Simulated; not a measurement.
**Geometry relaxation, with input and output: HCl**

HCl, computed with RKS PBE0-D4/def2-TZVP.

Figures and captions count atoms from 1; the log counts them from 0 in places.

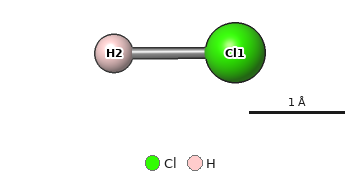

**Figure 1.** The input geometry (ball-and-stick view, seen on its broad side; atoms are numbered from 1 in the order of the input). Bond lengths as drawn: Cl–H 1.29 Å.

The input
```yaml
crystal:
  periodic: [false, false, false]
  atoms:
    - {symbol: Cl, position_ang: [-1.474743, -2.888726, -0.286571]}
    - {symbol: H, position_ang: [-0.857757, -2.150259, 0.570197]}
basis:
  gaussian: {orbitals: def2-TZVP}
hamiltonian: {xc: pbe0, dispersion: d4}
relax: {f_tol: 0.005, max_steps: 200}
```

Launch command:
```bash
dft run in.yaml --threads 8 --pin off --events-out ev --progress --plain --max-ram 19148MiB
```

Log
```
Functional definition: PBE0
  name "PBE0"
  cite "Adamo & Barone, J. Chem. Phys. 110, 6158 (1999) doi:10.1063/1.478522"
  cite "Perdew, Burke & Ernzerhof, Phys. Rev. Lett. 77, 3865 (1996) doi:10.1103/PhysRevLett.77.3865"
  parent pbe
  parameter a = 0.25
  parameter kappa = 0.804
  parameter beta = 0.06672455060314922
  exchange = (1 - a)*pbe_x(kappa = kappa, mu = beta*pi^2/3) + a*exact_x
  correlation = pbe_c(beta = beta)
312 factors; their error is unknown
mean field evaluation 1: about -12535.0577 eV, gradient 9.4e0 eV
mean field evaluation 2: about -12535.1372 eV, gradient 8.7e0 eV
mean field evaluation 4: about -12535.2764 eV, gradient 2.2e-1 eV
mean field evaluation 8: about -12535.3150 eV, gradient 5.8e-4 eV
mean field -12535.31499619 eV, -460.6643293683 hartree, gradient 4.2e-5 eV, S^2 0.000000; 0 other end points of the search recorded, 0 dependent functions left out
the calculation of the forces begins
reference -12535.31501158 eV, -460.6643299340 hartree; 9, 9 occupied and 34, 34 virtual orbitals, 312 factors
relax step   1: F+E_penalty+E_count = -12535.31958162 eV  Δ(F+E_penalty+E_count) = +0.000e0 eV  max|allowed force component| = 2.006e-1 eV/Å  Δτ_max = 0.0000 Å  (20 SCF iters, accepted)
these checks for a lower state are left out or cut short: starts, cluster_reference, orbital_swaps, neighbouring_geometries, increment
312 factors; their error is unknown
mean field evaluation 16: about -12535.3162 eV, gradient 9.5e-6 eV
mean field -12535.31621783 eV, -460.6643742629 hartree, gradient 9.8e-6 eV, S^2 0.000000; 0 other end points of the search recorded, 0 dependent functions left out
the calculation of the forces begins
reference -12535.31623320 eV, -460.6643748276 hartree; 9, 9 occupied and 34, 34 virtual orbitals, 312 factors
relax step   2: F+E_penalty+E_count = -12535.32079879 eV  Δ(F+E_penalty+E_count) = -1.217e-3 eV  max|allowed force component| = 8.189e-2 eV/Å  Δτ_max = 0.0029 Å  (25 SCF iters, accepted)
these checks for a lower state are left out or cut short: starts, cluster_reference, orbital_swaps, neighbouring_geometries, increment
312 factors; their error is unknown
mean field -12535.31645840 eV, -460.6643831034 hartree, gradient 1.0e-5 eV, S^2 0.000000; 0 other end points of the search recorded, 0 dependent functions left out
the calculation of the forces begins
reference -12535.31647374 eV, -460.6643836673 hartree; 9, 9 occupied and 34, 34 virtual orbitals, 312 factors
relax step   3: F+E_penalty+E_count = -12535.32103626 eV  Δ(F+E_penalty+E_count) = -2.375e-4 eV  max|allowed force component| = 1.292e-3 eV/Å  Δτ_max = 0.0020 Å  (26 SCF iters, accepted)
312 factors; their error is unknown
mean field evaluation 32: about -12535.1426 eV, gradient 8.7e0 eV
```

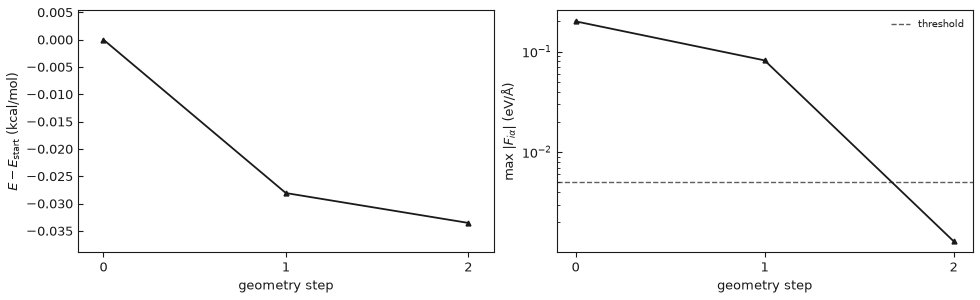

**Figure 2.** Progress of the relaxation, step by step (the first geometry is step 0 here and step 1 in the log). The largest moves after the best rigid fit, 0.005 Å, are those of Cl1 and H2. By element the largest moves are H 0.005 Å, Cl 0.005 Å. Among the contacts that change: Cl1–H2 1.288 → 1.279 Å. Over 2 geometry steps the energy falls by 0.03 kcal/mol. The largest force component goes from 0.2 to 0.0013 eV/Å. (Atoms are counted from 1 in the order of the input.)

```
mean field -12535.31645840 eV, -460.6643831034 hartree, gradient 1.0e-5 eV, S^2 0.000000; 1 other end points of the search recorded, 0 dependent functions left out
the calculation of the forces begins
reference -12535.31647374 eV, -460.6643836673 hartree; 9, 9 occupied and 34, 34 virtual orbitals, 312 factors
Total energy: -12535.32105160 eV, -460.6645519005 hartree
Atom 0 at    -1.472439    -2.885968    -0.283372 Å, force    -0.000931    -0.001114    -0.001292 eV/Å
Atom 1 at    -0.860061    -2.153017     0.566998 Å, force     0.000931     0.001114     0.001292 eV/Å
Dipole moment:     0.125751     0.150511     0.174622 e Å
```

Trajectory as extended XYZ (Å, eV, eV/Å), 3 frames, from step=1 to step=3
```
2
Properties=species:S:1:pos:R:3:forces:R:3 step=1 energy=-12535.31958
Cl   -1.4747   -2.8887   -0.2866    0.1444   0.1729   0.2006
H    -0.8578   -2.1503    0.5702   -0.1444  -0.1729  -0.2006
2
Properties=species:S:1:pos:R:3:forces:R:3 step=2 energy=-12535.32080
Cl   -1.4734   -2.8871   -0.2847    0.0590   0.0706   0.0819
H    -0.8591   -2.1519    0.5683   -0.0590  -0.0706  -0.0819
2
Properties=species:S:1:pos:R:3:forces:R:3 step=3 energy=-12535.32104
Cl   -1.4724   -2.8860   -0.2834   -0.0009  -0.0011  -0.0013
H    -0.8601   -2.1530    0.5670    0.0009   0.0011   0.0013
```

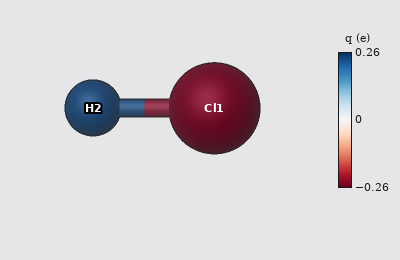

**Figure 3.** Mulliken charges, as the colour of each atom (ball-and-stick view, seen at a tilt; atoms are numbered from 1 in the order of the input; Mulliken charges depend strongly on the basis). By element: Cl −0.25 and H +0.25 e.

Key numbers

```tsv
quantity	value
outcome	converged
total energy	−12535.3211 eV
mean-field energy	−12535.3165 eV
dispersion energy	−0.0046 eV
SCF solution under orbital rotations	stable
largest force (length of the vector) at the end	0.002 eV/Å
dipole moment	1.26 D
hardware	8 threads of Intel Xeon, 31 GiB of memory available, shared host
peak memory	0.53 GiB
```

The PBE0-D4/def2-TZVP relaxation behind this (2 atoms in its input) took 0.4 s (wall time) on 8 threads of Intel Xeon 6975P-C. The machine was shared, so the time is rough. The program was a development build.
